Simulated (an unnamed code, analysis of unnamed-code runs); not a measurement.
## Cs2HgF4 (I4/mmm), nudged elastic band: V_Cs hop (4.1 Å) (q = 0)

Aim: the barrier of one jump in Cs2HgF4 (I4/mmm) at charge 0: V_Cs hop (4.1 Å). The model is a cell of 28 host atoms with 1 Cs taken out; Cs is the atom that moves.

Program: the unnamed code. Level of theory: plane-wave PAW DFT, PBEsol; nudged elastic band between two relaxed defect structures. Results are calculated unless marked as measured.

### 1. Set-up

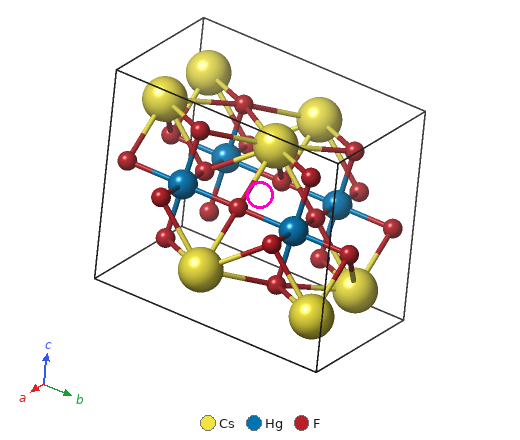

Start, viewed slightly off an axis; caesium yellow, mercury blue, fluorine red. A ring marks the middle of the ideal hop wherever no atom is near it. Some periodic images of atoms are drawn too.

The cell holds 27 atoms: 7 Cs, 4 Hg and 16 F. Cell: a = 9.307 Å, b = 9.307 Å, c = 7.859 Å, α = 107.2°, β = 107.2°, γ = 90.0°. It derives from Cs2HgF4 (space group I4/mmm). Nearest the centre at fractional (0.750, 0.750, 0.998): Cs22 at 2.03 Å, F13 at 2.33 Å, F21 at 2.33 Å, F27 at 2.33 Å, F26 at 2.33 Å, Hg3 at 3.29 Å, Hg10 at 3.29 Å, Hg17 at 3.29 Å.

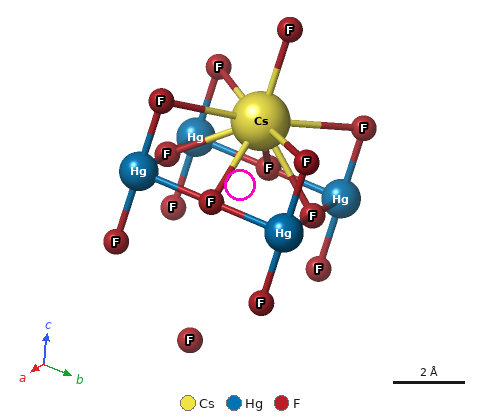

The atoms within 5 Å of the centre. A ring marks the middle of the ideal hop wherever no atom is near it. Bonds to atoms that aren't drawn are left out.

The cell's shortest repeat is 7.9 Å.

### 2. Relaxation of the start point, charge 0

The ends come first: from an unrelaxed start the top is counted from too high an energy, and the barrier comes out too low. Small random displacements break the symmetry of the ideal sites, so that the defect can distort if it gains by it. The cell holds an odd number of electrons, so the run is spin-polarised with the moment held at 1 μB.

The input, q0_M1.start/input.yaml:

```yaml
crystal:
  lattice:
    - [0.0, -9.3073282, 0.0]
    - [9.3073282, 0.0, 0.0]
    - [-2.32683205, 2.32683205, 7.13660657]
  atoms:
    - { symbol: Cs, position: [0.17911681, 0.17911681, 0.71646722] }
    - { symbol: Cs, position: [0.32088319, 0.32088319, 0.28353278] }
    - { symbol: Hg, position: [0.0, 0.0, 0.0] }
    - { symbol: F, position: [0.07790955, 0.07790955, 0.3116382] }
    - { symbol: F, position: [0.42209045, 0.42209045, 0.6883618] }
    - { symbol: F, position: [0.0, 0.25, 0.0] }
    - { symbol: F, position: [0.25, 0.0, 0.0] }
    - { symbol: Cs, position: [0.17911681, 0.67911681, 0.71646722] }
    - { symbol: Cs, position: [0.32088319, 0.82088319, 0.28353278] }
    - { symbol: Hg, position: [0.0, 0.5, 0.0] }
    - { symbol: F, position: [0.07790955, 0.57790955, 0.3116382] }
    - { symbol: F, position: [0.42209045, 0.92209045, 0.6883618] }
    - { symbol: F, position: [0.0, 0.75, 0.0] }
    - { symbol: F, position: [0.25, 0.5, 0.0] }
    - { symbol: Cs, position: [0.67911681, 0.17911681, 0.71646722] }
    - { symbol: Cs, position: [0.82088319, 0.32088319, 0.28353278] }
    - { symbol: Hg, position: [0.5, 0.0, 0.0] }
    - { symbol: F, position: [0.57790955, 0.07790955, 0.3116382] }
    - { symbol: F, position: [0.92209045, 0.42209045, 0.6883618] }
    - { symbol: F, position: [0.5, 0.25, 0.0] }
    - { symbol: F, position: [0.75, 0.0, 0.0] }
    - { symbol: Cs, position: [0.82088319, 0.82088319, 0.28353278] }
    - { symbol: Hg, position: [0.5, 0.5, 0.0] }
    - { symbol: F, position: [0.57790955, 0.57790955, 0.3116382] }
    - { symbol: F, position: [0.92209045, 0.92209045, 0.6883618] }
    - { symbol: F, position: [0.5, 0.75, 0.0] }
    - { symbol: F, position: [0.75, 0.5, 0.0] }
basis:
  ecutwfc: 420
  xc_grid: 2
hamiltonian:
  xc: pbesol
kpoints:
  mp_grid: { grid: [1, 1, 1], shift: [0.25, 0.25, 0.25] }
magnetization:
  spin_polarized: true
  initial_magnetization: 1
  spin_locking: { lock_magnetization: hard }
scf:
  occupations: { method: fixed }
  max_iter: 100
output:
  forces: true
relax:
  f_tol: 0.02
  max_steps: 70
  random_displacement: { amplitude: 0.03, seed: 3818 }
```

Run with:

```bash
dft run input.yaml --threads 4 --pin off --max-ram 7536MiB --backend cpu --events-out ev --progress --plain --runs-dir out
```

Numbers of over 12 decimals in the logs are rounded to 6 here.

The log of the run:

```text
[... repeated set-up lines and file paths are left out, and long positions are rounded to six places ...]
The last accepted step is kept in <dir> (removed where the run ends without a failure and the disk answers)
Engine: dft, x86_64-unknown-linux-gnu
Pseudopotentials: kind: paw
Pseudopotential: Cs, paw, valence charge 9, recommended cutoff 420 eV (normal), Cs.paw
Pseudopotential: Hg, paw, valence charge 20, recommended cutoff 420 eV (normal), Hg.paw
Pseudopotential: F, paw, valence charge 7, recommended cutoff 420 eV (normal), F.paw
Functional definition: PBEsol
  exchange = pbesol_x
  correlation = pbesol_c
Crystal: 27 atoms, lattice volume = 618.218 Å³
Basis set: ecut = 420 eV, 12065 PW (Γ), exchange–correlation on 128×128×108 points (8 copies of the dense FFT grid, shifted against one another)
Bands: 155, of which v1, the nominal top of the filled ones, is band 128 counted from 1 (127 counted from 0)
Symmetry: 1 space group operations
k-points: 1
Non-local potential: Cs, projectors of the file, l = 0: 3, l = 1: 2, l = 2: 2, l = 3: 2
Non-local potential: Hg, projectors of the file, l = 0: 3, l = 1: 2, l = 2: 2, l = 3: 1
Non-local potential: F, projectors of the file, l = 0: 2, l = 1: 2, l = 2: 1
PAW form: soft (Blöchl's): semilocal exchange-correlation on the pseudo side does not see the compensation charge
PAW frozen core: Cs, regenerated for the run's functional, and the local potential with it (the file was generated under x = pbe(κ = 0.804, μ = 0.219515), c = pbe(β = 0.066725))
PAW frozen core: Hg, regenerated for the run's functional, and the local potential with it (the file was generated under x = pbe(κ = 0.804, μ = 0.219515), c = pbe(β = 0.066725))
PAW frozen core: F, regenerated for the run's functional, and the local potential with it (the file was generated under x = pbe(κ = 0.804, μ = 0.219515), c = pbe(β = 0.066725))
PAW one-centre angular grid: Cs, 194 points (default); XC on 64 Gauss nodes
PAW one-centre angular grid: Hg, 590 points (default); XC on 64 Gauss nodes
PAW one-centre angular grid: F, 110 points (default); XC on 64 Gauss nodes
Initial density: superposition of atomic densities (chi_scale 0.1, normalization cell, long waves kept (reshape's long-wave potential 0.27 eV rms))
Starting moments: Σ|m| = 1 μB on 27 of 27 sites
Initial wavefunctions: pseudopotential atomic-orbital guess
Functional: x = pbesol(κ = 0.804, μ = 0.123457), c = pbesol(β = 0.046)
SCF iter   1: F=—  HF=-106638.414272 eV  |F-HF|=—  |Δ(HF+E_count)|=         —  Δρ=9.64e-2 (↑9.22e-2 ↓9.64e-2)  dr2=2.00e2  dr2_m=2.49e-1  M=1.000 μB ∫|m|=1.063 μB  β_m=0.30  ethr=3.10e-3  ⟨swp⟩=5.5  Hψ=1147  notcnv=0  defer=47
preconditioner: auto → Resta (q_TF=auto, 2.354 Å⁻¹)  ε∞=4.4  [insulator: Δε(μ)=0.193 eV  Ē_g=11.712 eV  n_scr=134 (ndim 8)  ℏωp=21.6 eV  f_vac=0.109  ε∞_Penn≈4.4]
spin=Collinear: Resta preconditioning applied to the charge; magnetization (m = ρ↑ − ρ↓) channel mixes plain (no charge-response kernel on spin).
SCF iter   2: F=—  HF=-106596.650885 eV  |F-HF|=—  |Δ(HF+E_count)|=    4.18e1  Δρ=2.58e-2 (↑2.13e-2 ↓2.58e-2)  dr2=1.75e1  dr2_m=1.61e-1  M=1.000 μB ∫|m|=1.078 μB  β_m=0.33  ethr=3.10e-3  ⟨swp⟩=4.0  Hψ=706  notcnv=0  defer=48
SCF iter   3: F=—  HF=-106593.384665 eV  |F-HF|=—  |Δ(HF+E_count)|=    3.27e0  Δρ=1.79e-2 (↑1.19e-2 ↓1.79e-2)  dr2=6.88e0  dr2_m=1.83e-1  M=1.000 μB ∫|m|=1.106 μB  β_m=0.40  ethr=3.10e-3  ⟨swp⟩=2.5  Hψ=478  notcnv=0  defer=48
SCF iter   4: F=—  HF=-106592.253978 eV  |F-HF|=—  |Δ(HF+E_count)|=    1.13e0  Δρ=1.60e-2 (↑7.52e-3 ↓1.60e-2)  dr2=4.21e0  dr2_m=2.23e-1  M=1.000 μB ∫|m|=1.132 μB  β_m=0.43  ethr=2.70e-3  ⟨swp⟩=2.0  Hψ=437  notcnv=0  defer=49
SCF iter   5: F=—  HF=-106591.796220 eV  |F-HF|=—  |Δ(HF+E_count)|=   4.58e-1  Δρ=1.38e-2 (↑5.66e-3 ↓1.38e-2)  dr2=2.56e0  dr2_m=1.86e-1  M=1.000 μB ∫|m|=1.163 μB  β_m=0.38  ethr=1.65e-3  ⟨swp⟩=3.0  Hψ=423  notcnv=0  defer=50
SCF iter   6: F=—  HF=-106591.516199 eV  |F-HF|=—  |Δ(HF+E_count)|=   2.80e-1  Δρ=1.17e-2 (↑3.11e-3 ↓1.17e-2)  dr2=1.48e0  dr2_m=1.51e-1  M=1.000 μB ∫|m|=1.160 μB  β_m=0.36  ethr=1.01e-3  ⟨swp⟩=2.0  Hψ=347  notcnv=0  defer=50
SCF iter   7: F=—  HF=-106591.439046 eV  |F-HF|=—  |Δ(HF+E_count)|=   7.72e-2  Δρ=1.30e-2 (↑2.12e-3 ↓1.30e-2)  dr2=1.69e0  dr2_m=2.29e-1  M=1.000 μB ∫|m|=1.162 μB  β_m=0.40  ethr=5.80e-4  ⟨swp⟩=2.0  Hψ=268  notcnv=0  defer=51
SCF iter   8: F=—  HF=-106591.448476 eV  |F-HF|=—  |Δ(HF+E_count)|=   9.43e-3  Δρ=1.03e-2 (↑2.93e-3 ↓1.03e-2)  dr2=1.03e0  dr2_m=1.07e-1  M=1.000 μB ∫|m|=1.143 μB  β_m=0.32  ethr=5.80e-4  ⟨swp⟩=2.0  Hψ=269  notcnv=0  defer=50
SCF iter   9: F=—  HF=-106591.426481 eV  |F-HF|=—  |Δ(HF+E_count)|=   2.20e-2  Δρ=1.33e-2 (↑1.58e-3 ↓1.33e-2)  dr2=1.73e0  dr2_m=2.30e-1  M=1.000 μB ∫|m|=1.182 μB  β_m=0.35  ethr=4.03e-4  ⟨swp⟩=1.5  Hψ=344  notcnv=0  defer=51
SCF iter  10: F=—  HF=-106591.375439 eV  |F-HF|=—  |Δ(HF+E_count)|=   5.10e-2  Δρ=5.73e-3 (↑1.03e-3 ↓5.73e-3)  dr2=2.78e-1  dr2_m=4.33e-2  M=1.000 μB ∫|m|=1.130 μB  β_m=0.33  ethr=4.03e-4  ⟨swp⟩=1.5  Hψ=265  notcnv=0  defer=49
SCF iter  11: F=—  HF=-106591.387692 eV  |F-HF|=—  |Δ(HF+E_count)|=   1.23e-2  Δρ=6.20e-3 (↑9.25e-4 ↓6.20e-3)  dr2=4.05e-1  dr2_m=5.76e-2  M=1.000 μB ∫|m|=1.142 μB  β_m=0.32  ethr=1.09e-4  ⟨swp⟩=2.0  Hψ=267  notcnv=0  defer=50
SCF iter  12: F=—  HF=-106591.384298 eV  |F-HF|=—  |Δ(HF+E_count)|=   3.39e-3  Δρ=6.09e-3 (↑6.17e-4 ↓6.09e-3)  dr2=3.87e-1  dr2_m=5.46e-2  M=1.000 μB ∫|m|=1.145 μB  β_m=0.66  ethr=1.09e-4  ⟨swp⟩=1.5  Hψ=265  notcnv=0  defer=49
SCF iter  13: F=—  HF=-106591.414107 eV  |F-HF|=—  |Δ(HF+E_count)|=   2.98e-2  Δρ=1.25e-2 (↑1.01e-3 ↓1.25e-2)  dr2=1.48e0  dr2_m=2.07e-1  M=1.000 μB ∫|m|=1.168 μB  β_m=0.41  ethr=1.09e-4  ⟨swp⟩=2.0  Hψ=307  notcnv=0  defer=51  recentre
SCF iter  14: F=—  HF=-106591.383518 eV  |F-HF|=—  |Δ(HF+E_count)|=   3.06e-2  Δρ=5.15e-3 (↑2.85e-4 ↓5.15e-3)  dr2=2.79e-1  dr2_m=3.83e-2  M=1.000 μB ∫|m|=1.141 μB  β_m=0.35  ethr=1.09e-4  ⟨swp⟩=2.0  Hψ=307  notcnv=0  defer=51
SCF iter  15: F=—  HF=-106591.381640 eV  |F-HF|=—  |Δ(HF+E_count)|=   1.88e-3  Δρ=4.01e-3 (↑1.93e-4 ↓4.01e-3)  dr2=1.43e-1  dr2_m=2.30e-2  M=1.000 μB ∫|m|=1.128 μB  β_m=0.12  ethr=1.09e-4  ⟨swp⟩=1.0  Hψ=264  notcnv=0  defer=46
SCF iter  16: F=—  HF=-106591.382641 eV  |F-HF|=—  |Δ(HF+E_count)|=   1.00e-3  Δρ=5.18e-3 (↑3.78e-4 ↓5.18e-3)  dr2=2.70e-1  dr2_m=3.72e-2  M=1.000 μB ∫|m|=1.139 μB  β_m=0.28  ethr=5.59e-5  ⟨swp⟩=1.0  Hψ=264  notcnv=0  defer=46
[...]
at 3 of the mixer's solves, the last at iteration 29, it left a direction of its history that read negative out of its fit and stepped the other way along it
SCF 1 converged in 44 iterations: F = -106591.381110 eV  dr2 = 1.99e-7
  greatest PAW one-centre occupation: 1.000 electrons in one spin orbital (limit 2), on the Hg atom at site 22 (counted from 0), in its partial waves of l = 0
relax step   1: F+E_penalty+E_count = -106591.38111001 eV  Δ(F+E_penalty+E_count) = +0.000e0 eV  max|allowed force component| = 9.154e-1 eV/Å  Δτ_max = 0.0000 Å  (44 SCF iters, dr2 threshold 1.00e-5 eV, accepted)
[... the SCF cycles and remarks between the steps are left out from here to the last step ...]
relax step   2: F+E_penalty+E_count = -106591.86510614 eV  Δ(F+E_penalty+E_count) = -4.840e-1 eV  max|allowed force component| = 3.209e-1 eV/Å  Δτ_max = 0.1959 Å  (21 SCF iters, dr2 threshold 5.24e-5 eV, accepted)
relax step   3: F+E_penalty+E_count = -106591.90046141 eV  Δ(F+E_penalty+E_count) = -3.536e-2 eV  max|allowed force component| = 3.162e-1 eV/Å  Δτ_max = 0.2000 Å  (18 SCF iters, dr2 threshold 6.44e-6 eV, accepted)
relax step   4: F+E_penalty+E_count = -106591.93309219 eV  Δ(F+E_penalty+E_count) = -3.263e-2 eV  max|allowed force component| = 9.240e-2 eV/Å  Δτ_max = 0.1031 Å  (17 SCF iters, dr2 threshold 1.23e-5 eV, accepted)
relax step   5: F+E_penalty+E_count = -106591.94010071 eV  Δ(F+E_penalty+E_count) = -7.009e-3 eV  max|allowed force component| = 1.872e-2 eV/Å  Δτ_max = 0.0350 Å  (19 SCF iters, dr2 threshold 7.29e-7 eV, accepted)
iter 1 solved again at ethr=2.19e-12 eV; its pass at ethr=3.10e-3 eV (dr2=5.58e-9 eV) is discarded
SCF iter   1: F=—  HF=-106591.940101 eV  |F-HF|=—  |Δ(HF+E_count)|=         —  Δρ=7.44e-7 (↑1.56e-7 ↓7.44e-7)  dr2=5.55e-9  dr2_m=8.57e-10  M=1.000 μB ∫|m|=1.112 μB  β_m=0.30  ethr=2.19e-12  ⟨swp⟩=2.0  Hψ=947  notcnv=0  defer=46
SCF iter   2: F=—  HF=-106591.940101 eV  |F-HF|=—  |Δ(HF+E_count)|=   5.40e-9  Δρ=6.52e-6 (↑2.10e-7 ↓6.52e-6)  dr2=4.66e-7  dr2_m=5.81e-8  M=1.000 μB ∫|m|=1.112 μB  β_m=0.17  ethr=2.18e-12  ⟨swp⟩=2.0  Hψ=569  notcnv=0  recentre
SCF iter   3: F=-106591.940101 eV  HF=-106591.940101 eV  |F-HF|=3.49e-10  |Δ(HF+E_count)|=   5.30e-9  Δρ=3.63e-7 (↑1.38e-7 ↓3.63e-7)  dr2=1.34e-9  dr2_m=2.25e-10  M=1.000 μB ∫|m|=1.112 μB  ethr=2.18e-12  ⟨swp⟩=1.0  Hψ=583  notcnv=0
SCF 6 converged in 3 iterations: F = -106591.940101 eV  dr2 = 1.34e-9
relax step   6: F+E_penalty+E_count = -106591.94010071 eV  Δ(F+E_penalty+E_count) = -3.609e-9 eV  max|allowed force component| = 1.872e-2 eV/Å  Δτ_max = 0.0000 Å  (3 SCF iters, accepted)
NSCF: frozen V_eff on 1 k-points
the band table was solved once a step of the walk had ended and its energy, with any forces and stress, was formed, with the checks that follow a solve (1437 applications of the Hamiltonian). They found nothing against the state; [...]
SCF converged after 3 iterations
Magnetization: 1.0000 μB (128.0000 up, 127.0000 down)
Absolute magnetization: 1.1109 μB (∫|ρ↑−ρ↓|, with the PAW one-centre terms)
Spin contamination: 0.0009 ħ² per cell (⟨S²⟩ above its minimum at these occupations)
Per-site moments (μB) at R_I (Å): [(0.00174813, 1.219064), (0.00177656, 1.195802), (0.069479, 0.887325), [... 24 left out ...]
Free energy (F): -106591.940101 eV
Harris-Foulkes:  -106591.940101 eV  (|F-HF|=3.49e-10)
Internal energy: -106591.940101 eV  (E = F + TS)
E sigma→0 (E₀):  -106591.940101 eV
Fermi energy:    3.560184 (↑ 3.447792, ↓ 3.560184) eV
--- Per-component energies (eV) ---
  E_band       = -3004.767408
  E_kinetic    = 6692.226363
  E_local      = -33015.952925  (includes V_loc(G=0)·N_el)
  E_nonlocal   = 1719.464192
  E_hartree    = 14055.462312
  E_xc         = -3337.988439
  E_vxc        = -3545.760616  (∫ρ·V_xc dr)
  E_paw        = -77179.849836  (= ΣΔE_a)
  E_vpaw       = -2965.706237  (= ΣTr[D̂ρ^β])
  E_aug_tail   = 0.036373  (compensation charges beyond the density's cutoff)
  E_ewald      = -15528.340948
  E_core_change = 3.002808  (= ΣΔE_core)
  E_smearing   = -0.000000  (= −TS)
  E_closure    = 0.000000  (closes the sum)
  Σ components = -106591.940101   (vs F -106591.940101, Δ=0.00e0)
--- Forces (eV/Å), atoms counted from 1 ---
  atom   1  Cs     0.00003645     0.00005976    -0.00471626
  atom   2  Cs    -0.00620803     0.00595150    -0.01871600
  atom   3  Hg     0.00228693     0.00155427     0.00206530
  atom   4  F      0.00050520    -0.00039304     0.01019141
  atom   5  F     -0.00085757    -0.00076812     0.01776621
  atom   6  F     -0.00636550    -0.00053103     0.00723800
  atom   7  F      0.00128495     0.00448969     0.00653303
  atom   8  Cs     0.00119287    -0.00040685    -0.00176143
  atom   9  Cs     0.00081532     0.00715469    -0.00230188
  atom  10  Hg    -0.00013274     0.00309554    -0.00048338
  atom  11  F      0.00014762    -0.00007198     0.00607475
  atom  12  F     -0.00054399     0.00017931    -0.00596396
  atom  13  F      0.00622874    -0.00234596     0.00425624
  atom  14  F      0.00063978    -0.00468221     0.00262235
  atom  15  Cs    -0.00006567    -0.00183609    -0.00119697
  atom  16  Cs    -0.00367685    -0.00146443    -0.00184838
  atom  17  Hg    -0.00111606    -0.00069070    -0.00034581
  atom  18  F     -0.00119228    -0.00047258     0.00476506
  atom  19  F     -0.00121098    -0.00265620    -0.00795956
  atom  20  F      0.00358680    -0.00209812     0.00260194
  atom  21  F      0.00263894    -0.00713192     0.00379653
  atom  22  Cs     0.00270553    -0.00357729     0.00127614
  atom  23  Hg     0.00487640    -0.00189577    -0.01065822
  atom  24  F      0.00081828    -0.00015071    -0.00028831
  atom  25  F     -0.00080424     0.00019363    -0.01176309
  atom  26  F     -0.00807347    -0.00249556    -0.00096025
  atom  27  F      0.00247370     0.01099838    -0.00021871
  max |Σ_I F_I| component: 9.86e-6 eV/Å
--- Band table (eV) ---
  k-point 0 ↑: bands = ["-109.0058", "-108.6985", "-108.6896", "-108.6648", [... 147 left out ...] "12.0439", "12.1143", "12.1817", "12.2618"]
  k-point 0 ↓: bands = ["-108.9300", "-108.6460", "-108.6380", "-108.6172", [... 147 left out ...] "12.0530", "12.1199", "12.1878", "12.2695"]
--- Relaxed structure (6 steps of the walk, 6 accepted, 0 SCFs on fresh bases) ---
  F+E_penalty+E_count = -106591.94010071 eV   max|allowed force component| = 1.872e-2 eV/Å
  atoms:
    - { symbol: Cs, position: [0.176672, 0.176208, 0.715404] }
    - { symbol: Cs, position: [0.325394, 0.324782, 0.284338] }
    - { symbol: Hg, position: [-0.002010, -0.002576, -0.000645] }
    - { symbol: F, position: [0.067377, 0.066981, 0.301436] }
    - { symbol: F, position: [0.406143, 0.405985, 0.688837] }
    - { symbol: F, position: [0.006468, 0.253461, 0.013947] }
    - { symbol: F, position: [0.254009, 0.005821, 0.014064] }
    - { symbol: Cs, position: [0.172759, 0.685969, 0.715222] }
    - { symbol: Cs, position: [0.328650, 0.817259, 0.291670] }
    - { symbol: Hg, position: [-0.002694, 0.500433, -0.004234] }
    - { symbol: F, position: [0.067267, 0.581140, 0.300662] }
    - { symbol: F, position: [0.405858, 0.940330, 0.695904] }
    - { symbol: F, position: [0.020293, 0.751331, 0.009806] }
    - { symbol: F, position: [0.249996, 0.498672, 0.003372] }
    - { symbol: Cs, position: [0.686391, 0.172141, 0.715207] }
    - { symbol: Cs, position: [0.817639, 0.327662, 0.291628] }
    - { symbol: Hg, position: [0.500874, -0.003300, -0.004383] }
    - { symbol: F, position: [0.581654, 0.066956, 0.300791] }
    - { symbol: F, position: [0.940529, 0.405660, 0.696196] }
    - { symbol: F, position: [0.498992, 0.249422, 0.003240] }
    - { symbol: F, position: [0.751773, 0.019607, 0.009719] }
    - { symbol: Cs, position: [0.812906, 0.812448, 0.265218] }
    - { symbol: Hg, position: [0.497383, 0.496760, -0.018922] }
    - { symbol: F, position: [0.576755, 0.575939, 0.274628] }
    - { symbol: F, position: [0.941604, 0.941146, 0.699884] }
    - { symbol: F, position: [0.481508, 0.750010, -0.004099] }
    - { symbol: F, position: [0.750603, 0.480784, -0.004183] }
```

The job ended after 51 s (4 threads of Intel Xeon Platinum 8488C (Sapphire Rapids), shared host; peak memory 1.3 GiB; 3.2 min of CPU time).

Relaxation path:

```csv
step,energy less that of the first step (eV),largest force component (eV/Å)
1,0.0000,0.9154
2,-0.4840,0.3209
3,-0.5194,0.3162
4,-0.5520,0.0924
5,-0.5590,0.0187
6,-0.5590,0.0187
```

The atoms that moved most (Å, from the sites as typed, ahead of the random displacement, the mean shift of all atoms taken out):

```csv
atom,dx,dy,dz,length
F24,0.072,-0.075,-0.257,0.277
F12,0.157,0.169,0.061,0.238
F25,0.155,-0.154,0.090,0.236
F19,-0.167,-0.153,0.064,0.235
F5,-0.147,0.150,0.011,0.210
F13,-0.006,-0.166,0.078,0.183
F21,0.164,0.006,0.077,0.181
F27,-0.165,-0.015,-0.022,0.167
```

The relaxed structure:

```xyz
27
Lattice="0.0000 -9.3073 0.0000 9.3073 0.0000 0.0000 -2.3268 2.3268 7.1366" Properties=species:S:1:pos:R:3 pbc="T T T"
Cs   -0.0246    0.0203    5.1056
Cs    2.3612   -2.3669    2.0292
Hg   -0.0225    0.0172   -0.0046
F    -0.0780    0.0743    2.1512
F     2.1758   -2.1773    4.9160
F     2.3266   -0.0277    0.0995
F     0.0215   -2.3314    0.1004
Cs    4.7203    0.0563    5.1043
Cs    6.9278   -2.3802    2.0815
Hg    4.6675    0.0152   -0.0302
F     4.7093    0.0735    2.1457
F     7.1327   -2.1582    4.9664
F     6.9701   -0.1661    0.0700
F     4.6335   -2.3189    0.0241
Cs   -0.0620   -4.7243    5.1041
Cs    2.3711   -6.9315    2.0812
Hg   -0.0205   -4.6720   -0.0313
F    -0.0767   -4.7138    2.1466
F     2.1557   -7.1339    4.9685
F     2.3139   -4.6367    0.0231
F     0.1599   -6.9744    0.0694
Cs    6.9446   -6.9489    1.8928
Hg    4.6675   -4.6733   -0.1350
F     4.7214   -4.7290    1.9599
F     7.1310   -7.1353    4.9948
F     6.9901   -4.4911   -0.0293
F     4.4846   -6.9958   -0.0299
```

Neighbours of Cs22 at the end:

```csv
atom,distance (Å)
F21,3.113
F25,3.113
F13,3.114
F26,3.120
F27,3.123
F24,3.142
F11,3.207
F18,3.207
F4,3.241
```

This step gave:

* free energy: -106591.9401 eV
* total moment: 1 μB
* integral of the absolute spin density: 1.111 μB
* spin contamination: 9.36e-4
* r.m.s. move of the farther half of the atoms: 0.1141 Å
* largest move from the ideal geometry of this structure, a common shift of the far atoms taken out: 0.3214 Å

The relaxation gained 0.559 eV and ended with a largest force component of 0.019 eV/Å.

(Continued in part 2 of 4.)

[Logs are printed without paths, hosts, clocks, repeated set-up lines and the standing remarks that a program may print on its own settings, such as how far it seeks lower states.]

[Hosts, paths, dates, database ids (printed as entryN), source tags and the programs' standing remarks are cut or masked in the printed files.]
